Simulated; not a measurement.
# Geometry relaxation of Ti (part 1 of 3)

System: Ti (slab, 23 atoms in the cell).
Method: DFT PBEsol, scalar-relativistic, plane waves, PAW, no spin polarisation.

The structure derives from a Materials Project entry. The input holds or restrains some coordinates. Forces given for the steps count only the free coordinates. It belongs to a series of runs on one base structure; here: Ti vacancy, atoms relaxed.

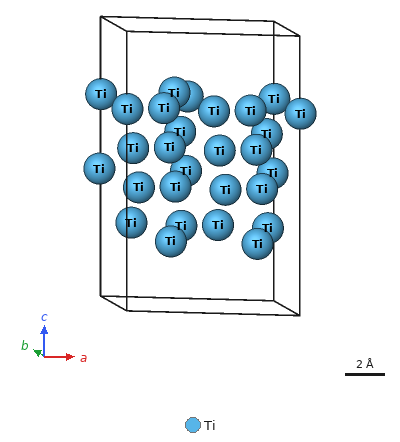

**Figure 1.** The starting structure (spheres-only view of the cell of the calculation, with the vacuum cut short, seen slightly off an axis). An atom can appear more than once, as a periodic image.

## Results in brief

- outcome: converged under the restraints of the input
- electrons treated: 276
- free energy: −56887.4619 eV
- work function, top face: 3.73 eV
- work function, bottom face: 4.06 eV
- Fermi energy: 2.415 eV
- gap on the k-point mesh: none (metallic)
- final volume: 1095.33 Å³
- work function (upper face): 3.73 eV
- largest force (length of the vector) at the end, held atoms and coordinates included: 0.830 eV/Å
- hardware: 4 threads of Intel Xeon (Granite Rapids), 32 GiB of memory available, shared host
- wall time: 2.8 min (CPU time 11 min)
- peak memory: 3.7 GiB

## Input
```yaml
crystal:
  lattice:
    - [9.13474966, 0.0, 0.0]
    - [-2.28368742, 4.86141351, 0.0]
    - [0.0, 0.0, 24.6651941109]
  atoms:
    - { symbol: Ti, position: [0.2629203, 0.05168122, 0.3446151675] }
    - { symbol: Ti, position: [0.7629203, 0.05168122, 0.3446151675] }
    - { symbol: Ti, position: [0.415504365, 0.66201746, 0.3601536476] }
    - { symbol: Ti, position: [0.915504365, 0.66201746, 0.3601536476] }
    - { symbol: Ti, position: [0.06808843, 0.27235371, 0.3756921278] }
    - { symbol: Ti, position: [0.56808843, 0.27235371, 0.3756921278] }
    - { symbol: Ti, position: [0.178424665, 0.71369868, 0.4378460691] }
    - { symbol: Ti, position: [0.678424665, 0.71369868, 0.4378460691] }
    - { symbol: Ti, position: [0.33100873, 0.32403492, 0.4533845492] }
    - { symbol: Ti, position: [0.83100873, 0.32403492, 0.4533845492] }
    - { symbol: Ti, position: [0.483592795, 0.93437117, 0.4689230293] }
    - { symbol: Ti, position: [0.983592795, 0.93437117, 0.4689230293] }
    - { symbol: Ti, position: [0.093929035, 0.37571614, 0.5310769707] }
    - { symbol: Ti, position: [0.593929035, 0.37571614, 0.5310769707] }
    - { symbol: Ti, position: [0.246513095, 0.98605239, 0.5466154508] }
    - { symbol: Ti, position: [0.746513095, 0.98605239, 0.5466154508] }
    - { symbol: Ti, position: [0.39909716, 0.59638863, 0.5621539309] }
    - { symbol: Ti, position: [0.89909716, 0.59638863, 0.5621539309] }
    - { symbol: Ti, position: [0.0094334, 0.0377336, 0.6243078722] }
    - { symbol: Ti, position: [0.5094334, 0.0377336, 0.6243078722] }
    - { symbol: Ti, position: [0.16201746, 0.64806985, 0.6398463524] }
    - { symbol: Ti, position: [0.66201746, 0.64806985, 0.6398463524] }
    - { symbol: Ti, position: [0.314601525, 0.25840609, 0.6553848325] }
basis:
  ecutwfc: 420.0
  fft_grid_basis: typed
kpoints:
  mp_grid: { grid: [3, 5, 1] }
hamiltonian:
  xc: pbesol
  pseudopotentials: { kind: paw }
scf:
  occupations: { method: gaussian, width: 0.1 }
output:
  forces: true
  eigenvalues: true
efield:
  axis: 3
  dipole_correction: true
  ramp_width: 0.04
relax:
  adjacent_minimum: "off"
  f_tol: 0.04
  max_steps: 40
  constraints: [{ sites: [0, 1, 2, 3, 4, 5, 6, 7, 8, 9, 10, 11] }]
```

Command:
```bash
dft run input.yaml --threads 4 --pin off --max-ram 8847MiB --backend cpu --events-out ev --progress --plain --runs-dir out
```

## The program's output
```
Engine: dft, x86_64-unknown-linux-gnu
Pseudopotentials: kind: paw
Pseudopotential: Ti, paw, valence charge 12, recommended cutoff 420 eV (normal), Ti.paw
Functional definition: PBEsol
  exchange = pbesol_x
  correlation = pbesol_c
Crystal: 23 atoms, lattice volume = 1095.327 Å³
Basis set: ecut = 420 eV, 21311 PW (Γ), exchange–correlation on 128×72×360 points (8 copies of the dense FFT grid, shifted against one another)
Bands: 166, of which v1, the nominal top of the filled ones, is band 138 counted from 1 (137 counted from 0)
Symmetry: 1 space group operations
Space group: P1 (ITA 1), of the structure as read, at distance tolerance 1.0e-4 Å
k-points: 8 of 15 (time reversal used)
Non-local potential: Ti, projectors of the file, l = 0: 3, l = 1: 2, l = 2: 3, l = 3: 1
PAW form: soft (Blöchl's): semilocal exchange-correlation on the pseudo side does not see the compensation charge
PAW frozen core: Ti, regenerated for the run's functional, and the local potential with it (the file was generated under x = pbe(κ = 0.804, μ = 0.2195149727645171), c = pbe(β = 0.06672455060314922))
PAW one-centre angular grid: Ti, 590 points (default); XC on 64 Gauss nodes
Initial density: superposition of atomic densities (neutral atoms: chi_scale 0, normalization atom), corrected by the library's trained network
Initial wavefunctions: pseudopotential atomic-orbital guess
Functional: x = pbesol(κ = 0.804, μ = 0.12345679012345678), c = pbesol(β = 0.046)
SCF iter   1: F=—  HF=-56887.038790 eV  |F-HF|=—  |Δ(HF+E_count)|=         —  Δρ=8.26e-3  dr2=1.10e0  ethr=1.77e-3  p=0.050 e·Å  D=8.27e-3 V/Å  ΔV_dip=-0.20 eV  dr2_dipole=1.37e-2  V_vac-E_F(+/−)=3.67/3.88 eV  ⟨swp⟩=8.2  Hψ=6543  notcnv=0
efield: sawtooth ramp at fractional position 0.9800 (placed from the atoms, in the widest stretch of the axis that holds none; the zero of the levels goes with the place), width 0.0400; the density the first Hamiltonian is built on has a dipole p = 0.050 e·Å; the dipole correction subtracts the counter field D = 8.27e-3 V/Å, which shifts the + side's vacuum level by -0.20 eV against the − side's; the planar-averaged density in the ramp window peaks in size at 2.7e-5 e/Å³
preconditioner: auto → LDOS  [metal: Δε(μ)=0.008 eV  Ē_g=2.160 eV  σ=0.100 eV  W_gap=0.05  n_scr=182 (ndim 8)  ℏωp=10.8 eV  f_vac=0.554  D(μ)=37.72/eV (n_scr^D=280)  β→1.0]
SCF iter   2: F=—  HF=-56886.977756 eV  |F-HF|=—  |Δ(HF+E_count)|=   6.10e-2  Δρ=6.36e-3  dr2=5.95e-1  ethr=3.99e-4  p=0.069 e·Å  D=1.14e-2 V/Å  ΔV_dip=-0.28 eV  dr2_dipole=4.19e-5  V_vac-E_F(+/−)=3.83/4.11 eV  ⟨swp⟩=4.2  Hψ=3289  notcnv=0  defer=69
SCF iter   3: F=—  HF=-56886.884591 eV  |F-HF|=—  |Δ(HF+E_count)|=   9.32e-2  Δρ=1.30e-3  dr2=3.47e-2  ethr=2.16e-4  p=0.066 e·Å  D=1.09e-2 V/Å  ΔV_dip=-0.27 eV  dr2_dipole=1.17e-3  V_vac-E_F(+/−)=3.78/4.05 eV  ⟨swp⟩=2.2  Hψ=1772  notcnv=0  defer=69
SCF iter   4: F=—  HF=-56886.883378 eV  |F-HF|=—  |Δ(HF+E_count)|=   1.21e-3  Δρ=4.59e-4  dr2=4.40e-3  ethr=1.26e-5  p=0.070 e·Å  D=1.16e-2 V/Å  ΔV_dip=-0.29 eV  dr2_dipole=1.95e-4  V_vac-E_F(+/−)=3.78/4.07 eV  ⟨swp⟩=2.0  Hψ=1689  notcnv=0  defer=69
SCF iter   5: F=—  HF=-56886.883220 eV  |F-HF|=—  |Δ(HF+E_count)|=   1.58e-4  Δρ=1.57e-4  dr2=6.81e-4  ethr=1.59e-6  p=0.073 e·Å  D=1.20e-2 V/Å  ΔV_dip=-0.30 eV  dr2_dipole=3.22e-5  V_vac-E_F(+/−)=3.77/4.07 eV  ⟨swp⟩=2.2  Hψ=1637  notcnv=0  defer=69
SCF iter   6: F=—  HF=-56886.883258 eV  |F-HF|=—  |Δ(HF+E_count)|=   3.76e-5  Δρ=8.79e-5  dr2=2.25e-4  ethr=2.47e-7  p=0.074 e·Å  D=1.23e-2 V/Å  ΔV_dip=-0.30 eV  dr2_dipole=2.98e-7  V_vac-E_F(+/−)=3.76/4.07 eV  ⟨swp⟩=2.1  Hψ=1634  notcnv=0  defer=69
SCF iter   7: F=—  HF=-56886.883269 eV  |F-HF|=—  |Δ(HF+E_count)|=   1.15e-5  Δρ=4.57e-5  dr2=5.73e-5  ethr=8.15e-8  p=0.076 e·Å  D=1.25e-2 V/Å  ΔV_dip=-0.31 eV  dr2_dipole=6.19e-8  V_vac-E_F(+/−)=3.76/4.07 eV  ⟨swp⟩=2.0  Hψ=1622  notcnv=0  defer=69
SCF iter   8: F=-56886.883269 eV  HF=-56886.883272 eV  |F-HF|=3.52e-6  |Δ(HF+E_count)|=   3.00e-6  Δρ=1.54e-5  dr2=9.76e-6  ethr=1.45e-8  p=0.076 e·Å  D=1.26e-2 V/Å  ΔV_dip=-0.31 eV  dr2_dipole=4.70e-8  V_vac-E_F(+/−)=3.75/4.06 eV  ⟨swp⟩=25.6  Hψ=6039  notcnv=0
SCF 1 converged in 8 iterations: F = -56886.883269 eV  dr2 = 9.76e-6
  greatest PAW one-centre occupation: 0.999 electrons in one spin orbital (limit 2), on the Ti atom at site 14 (counted from 0), in its partial waves of l = 0
relax step   1: F+E_penalty+E_count = -56886.88326858 eV  Δ(F+E_penalty+E_count) = +0.000e0 eV  max|allowed force component| = 1.200e0 eV/Å  Δτ_max = 0.0000 Å  (8 SCF iters, dr2 threshold 4.00e-5 eV, accepted)
Initial density: handed on by an earlier stage of this run
Initial wavefunctions: those handed on with the density
iter 1 solved again at ethr=1.26e-3 eV; its pass at ethr=3.10e-3 eV (dr2=3.47e0 eV) is discarded
SCF iter   1: F=—  HF=-56887.549612 eV  |F-HF|=—  |Δ(HF+E_count)|=         —  Δρ=7.82e-3  dr2=4.47e0  ethr=1.26e-3  p=0.076 e·Å  D=1.26e-2 V/Å  ΔV_dip=-0.31 eV  dr2_dipole=7.13e-1  V_vac-E_F(+/−)=3.78/4.09 eV  ⟨swp⟩=1.4  Hψ=4122  notcnv=0  defer=51
efield: sawtooth ramp at fractional position 0.9800 (handed on by an earlier solve), width 0.0400; the density the first Hamiltonian is built on has a dipole p = 0.076 e·Å; the dipole correction subtracts the counter field D = 1.26e-2 V/Å, which shifts the + side's vacuum level by -0.31 eV against the − side's; the planar-averaged density in the ramp window peaks in size at 1.6e-6 e/Å³
preconditioner: auto → LDOS  [metal: Δε(μ)=0.003 eV  Ē_g=2.174 eV  σ=0.100 eV  W_gap=0.02  n_scr=182 (ndim 8)  ℏωp=10.8 eV  f_vac=0.561  D(μ)=38.75/eV (n_scr^D=296)  β→1.0]
SCF iter   2: F=—  HF=-56887.410404 eV  |F-HF|=—  |Δ(HF+E_count)|=   1.39e-1  Δρ=4.25e-3  dr2=5.80e-1  ethr=1.26e-3  p=0.104 e·Å  D=1.72e-2 V/Å  ΔV_dip=-0.42 eV  dr2_dipole=3.88e-3  V_vac-E_F(+/−)=3.64/4.06 eV  ⟨swp⟩=4.4  Hψ=1843  notcnv=0  defer=51
SCF iter   3: F=—  HF=-56887.355073 eV  |F-HF|=—  |Δ(HF+E_count)|=   5.53e-2  Δρ=1.45e-3  dr2=9.20e-2  ethr=2.10e-4  p=0.085 e·Å  D=1.41e-2 V/Å  ΔV_dip=-0.35 eV  dr2_dipole=1.29e-2  V_vac-E_F(+/−)=3.72/4.07 eV  ⟨swp⟩=2.5  Hψ=1937  notcnv=0  defer=69
SCF iter   4: F=—  HF=-56887.349203 eV  |F-HF|=—  |Δ(HF+E_count)|=   5.87e-3  Δρ=4.36e-4  dr2=1.06e-2  ethr=3.33e-5  p=0.085 e·Å  D=1.41e-2 V/Å  ΔV_dip=-0.35 eV  dr2_dipole=3.20e-3  V_vac-E_F(+/−)=3.72/4.06 eV  ⟨swp⟩=2.1  Hψ=1759  notcnv=0  defer=71
SCF iter   5: F=—  HF=-56887.349489 eV  |F-HF|=—  |Δ(HF+E_count)|=   2.86e-4  Δρ=1.86e-4  dr2=1.18e-3  ethr=3.84e-6  p=0.084 e·Å  D=1.39e-2 V/Å  ΔV_dip=-0.34 eV  dr2_dipole=2.45e-4  V_vac-E_F(+/−)=3.72/4.06 eV  ⟨swp⟩=2.1  Hψ=1611  notcnv=0  defer=71
SCF iter   6: F=—  HF=-56887.349500 eV  |F-HF|=—  |Δ(HF+E_count)|=   1.10e-5  Δρ=7.22e-5  dr2=1.26e-4  ethr=4.28e-7  p=0.083 e·Å  D=1.38e-2 V/Å  ΔV_dip=-0.34 eV  dr2_dipole=6.03e-6  V_vac-E_F(+/−)=3.72/4.06 eV  ⟨swp⟩=2.1  Hψ=1680  notcnv=0  defer=70
SCF iter   7: F=-56887.349514 eV  HF=-56887.349525 eV  |F-HF|=1.08e-5  |Δ(HF+E_count)|=   2.49e-5  Δρ=3.03e-5  dr2=2.76e-5  ethr=3.26e-8  p=0.083 e·Å  D=1.37e-2 V/Å  ΔV_dip=-0.34 eV  dr2_dipole=9.91e-7  V_vac-E_F(+/−)=3.73/4.06 eV  ⟨swp⟩=20.5  Hψ=6492  notcnv=0
SCF 2 converged in 7 iterations: F = -56887.349514 eV  dr2 = 2.76e-5
[... from here on the iterations of each SCF are left out, up to the last one ...]
relax step   2: F+E_penalty+E_count = -56887.34951408 eV  Δ(F+E_penalty+E_count) = -4.662e-1 eV  max|allowed force component| = 4.641e-1 eV/Å  Δτ_max = 0.1949 Å  (7 SCF iters, dr2 threshold 9.00e-5 eV, accepted)
efield: sawtooth ramp at fractional position 0.9800 (handed on by an earlier solve), width 0.0400; the density the first Hamiltonian is built on has a dipole p = 0.083 e·Å; the dipole correction subtracts the counter field D = 1.37e-2 V/Å, which shifts the + side's vacuum level by -0.34 eV against the − side's; the planar-averaged density in the ramp window peaks in size at 5.8e-7 e/Å³
preconditioner: auto → LDOS  [metal: Δε(μ)=0.004 eV  Ē_g=2.212 eV  σ=0.100 eV  W_gap=0.02  n_scr=182 (ndim 8)  ℏωp=10.8 eV  f_vac=0.568  D(μ)=38.41/eV (n_scr^D=296)  β→1.0]
SCF 3 converged in 9 iterations: F = -56887.445770 eV  dr2 = 4.67e-6
relax step   3: F+E_penalty+E_count = -56887.44576959 eV  Δ(F+E_penalty+E_count) = -9.626e-2 eV  max|allowed force component| = 1.704e-1 eV/Å  Δτ_max = 0.1945 Å  (9 SCF iters, dr2 threshold 1.35e-5 eV, accepted)
efield: sawtooth ramp at fractional position 0.9800 (handed on by an earlier solve), width 0.0400; the density the first Hamiltonian is built on has a dipole p = 0.084 e·Å; the dipole correction subtracts the counter field D = 1.38e-2 V/Å, which shifts the + side's vacuum level by -0.34 eV against the − side's; the planar-averaged density in the ramp window peaks in size at 2.0e-7 e/Å³
preconditioner: auto → LDOS  [metal: Δε(μ)=0.007 eV  Ē_g=2.180 eV  σ=0.100 eV  W_gap=0.04  n_scr=182 (ndim 8)  ℏωp=10.8 eV  f_vac=0.565  D(μ)=38.46/eV (n_scr^D=296)  β→1.0]
SCF 4 converged in 8 iterations: F = -56887.460510 eV  dr2 = 2.49e-7
relax step   4: F+E_penalty+E_count = -56887.46051033 eV  Δ(F+E_penalty+E_count) = -1.474e-2 eV  max|allowed force component| = 6.396e-2 eV/Å  Δτ_max = 0.0390 Å  (8 SCF iters, dr2 threshold 3.91e-6 eV, accepted)
efield: sawtooth ramp at fractional position 0.9800 (handed on by an earlier solve), width 0.0400; the density the first Hamiltonian is built on has a dipole p = 0.081 e·Å; the dipole correction subtracts the counter field D = 1.33e-2 V/Å, which shifts the + side's vacuum level by -0.33 eV against the − side's; the planar-averaged density in the ramp window peaks in size at 2.3e-7 e/Å³
preconditioner: auto → LDOS  [metal: Δε(μ)=0.009 eV  Ē_g=2.182 eV  σ=0.100 eV  W_gap=0.05  n_scr=182 (ndim 8)  ℏωp=10.8 eV  f_vac=0.565  D(μ)=38.04/eV (n_scr^D=296)  β→1.0]
SCF 5 converged in 8 iterations: F = -56887.460596 eV  dr2 = 2.92e-8
relax step   5: F+E_penalty+E_count = -56887.46059569 eV  Δ(F+E_penalty+E_count) = -8.536e-5 eV  max|allowed force component| = 6.149e-2 eV/Å  Δτ_max = 0.0202 Å  (8 SCF iters, accepted)
SCF iter   1: F=—  HF=-56887.462980 eV  |F-HF|=—  |Δ(HF+E_count)|=         —  Δρ=7.17e-4  dr2=2.82e-2  ethr=5.51e-5  p=0.081 e·Å  D=1.33e-2 V/Å  ΔV_dip=-0.33 eV  dr2_dipole=2.13e-3  V_vac-E_F(+/−)=3.73/4.06 eV  ⟨swp⟩=2.0  Hψ=1974  notcnv=0  defer=14
efield: sawtooth ramp at fractional position 0.9800 (handed on by an earlier solve), width 0.0400; the density the first Hamiltonian is built on has a dipole p = 0.081 e·Å; the dipole correction subtracts the counter field D = 1.33e-2 V/Å, which shifts the + side's vacuum level by -0.33 eV against the − side's; the planar-averaged density in the ramp window peaks in size at 3.1e-7 e/Å³
preconditioner: auto → LDOS  [metal: Δε(μ)=0.011 eV  Ē_g=2.181 eV  σ=0.100 eV  W_gap=0.06  n_scr=182 (ndim 8)  ℏωp=10.8 eV  f_vac=0.565  D(μ)=38.10/eV (n_scr^D=296)  β→1.0]
SCF iter   2: F=—  HF=-56887.461668 eV  |F-HF|=—  |Δ(HF+E_count)|=   1.31e-3  Δρ=3.71e-4  dr2=3.03e-3  ethr=1.02e-5  p=0.080 e·Å  D=1.31e-2 V/Å  ΔV_dip=-0.32 eV  dr2_dipole=4.41e-6  V_vac-E_F(+/−)=3.74/4.06 eV  ⟨swp⟩=1.6  Hψ=1533  notcnv=0  defer=13
SCF iter   3: F=—  HF=-56887.461594 eV  |F-HF|=—  |Δ(HF+E_count)|=   7.39e-5  Δρ=1.32e-4  dr2=4.80e-4  ethr=1.10e-6  p=0.080 e·Å  D=1.32e-2 V/Å  ΔV_dip=-0.33 eV  dr2_dipole=5.16e-6  V_vac-E_F(+/−)=3.74/4.06 eV  ⟨swp⟩=2.8  Hψ=1649  notcnv=0  defer=13
SCF iter   4: F=—  HF=-56887.461579 eV  |F-HF|=—  |Δ(HF+E_count)|=   1.52e-5  Δρ=3.81e-5  dr2=4.38e-5  ethr=1.74e-7  p=0.080 e·Å  D=1.32e-2 V/Å  ΔV_dip=-0.33 eV  dr2_dipole=3.60e-7  V_vac-E_F(+/−)=3.74/4.06 eV  ⟨swp⟩=2.8  Hψ=1675  notcnv=0  defer=13
SCF iter   5: F=—  HF=-56887.461868 eV  |F-HF|=—  |Δ(HF+E_count)|=   2.89e-4  Δρ=1.33e-5  dr2=3.77e-6  ethr=1.59e-8  p=0.080 e·Å  D=1.32e-2 V/Å  ΔV_dip=-0.33 eV  dr2_dipole=2.99e-8  V_vac-E_F(+/−)=3.73/4.06 eV  ⟨swp⟩=2.1  Hψ=1656  notcnv=0  defer=13
SCF iter   6: F=—  HF=-56887.461869 eV  |F-HF|=—  |Δ(HF+E_count)|=   8.98e-7  Δρ=4.74e-6  dr2=6.01e-7  ethr=1.36e-9  p=0.080 e·Å  D=1.33e-2 V/Å  ΔV_dip=-0.33 eV  dr2_dipole=2.84e-8  V_vac-E_F(+/−)=3.73/4.06 eV  ⟨swp⟩=2.4  Hψ=1636  notcnv=0  defer=13
SCF iter   7: F=—  HF=-56887.461869 eV  |F-HF|=—  |Δ(HF+E_count)|=   2.67e-7  Δρ=2.11e-6  dr2=1.29e-7  ethr=3.62e-11  p=0.080 e·Å  D=1.33e-2 V/Å  ΔV_dip=-0.33 eV  dr2_dipole=1.03e-8  V_vac-E_F(+/−)=3.73/4.06 eV  ⟨swp⟩=14.0  Hψ=5423  notcnv=0
SCF iter   8: F=-56887.461869 eV  HF=-56887.461869 eV  |F-HF|=5.68e-9  |Δ(HF+E_count)|=   6.79e-8  Δρ=6.94e-7  dr2=1.56e-8  ethr=3.62e-11  p=0.080 e·Å  D=1.33e-2 V/Å  ΔV_dip=-0.33 eV  dr2_dipole=2.20e-9  V_vac-E_F(+/−)=3.73/4.06 eV  ⟨swp⟩=4.6  Hψ=3435  notcnv=0
SCF 6 converged in 8 iterations: F = -56887.461869 eV  dr2 = 1.56e-8
relax step   6: F+E_penalty+E_count = -56887.46186949 eV  Δ(F+E_penalty+E_count) = -1.274e-3 eV  max|allowed force component| = 3.259e-2 eV/Å  Δτ_max = 0.0111 Å  (8 SCF iters, accepted)
```
